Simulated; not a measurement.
# How the atoms sit in H₂

H₂, orthorhombic, space group Cmcm (No. 63), a = 3.622 Å, b = 5.521 Å and c = 7.031 Å. This is the relaxed structure, by PBEsol.

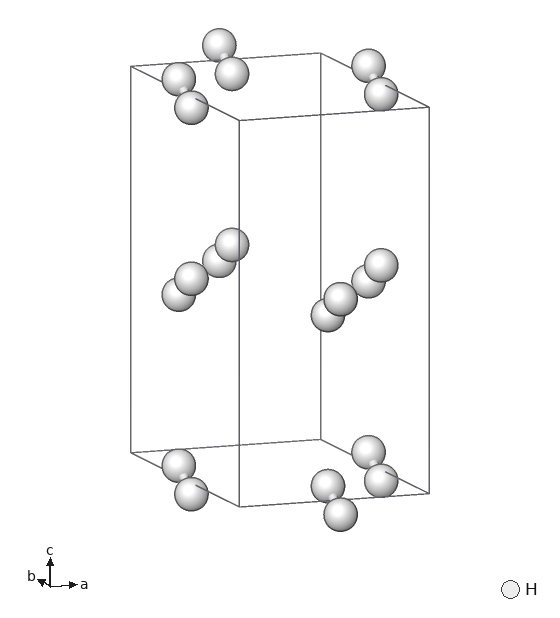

Thin lines mark the conventional cell. Atoms beyond the cell are drawn where they complete the neighbours of those inside.

Each H has one H neighbour, 0.76 Å away. The bonds drawn end within small groups of atoms, which aren't bound to one another.

With 8 formula units in a cell of 140.6 Å³ the density is 0.10 g/cm³. Whether H₂ takes this structure at room conditions isn't tested here.

Measured cost: 5.7 s on 4 threads of Arm Neoverse V2, shared host (cell relaxation, PBEsol, H, 4 atoms, k-mesh 8×8×4, cutoff 420 eV).
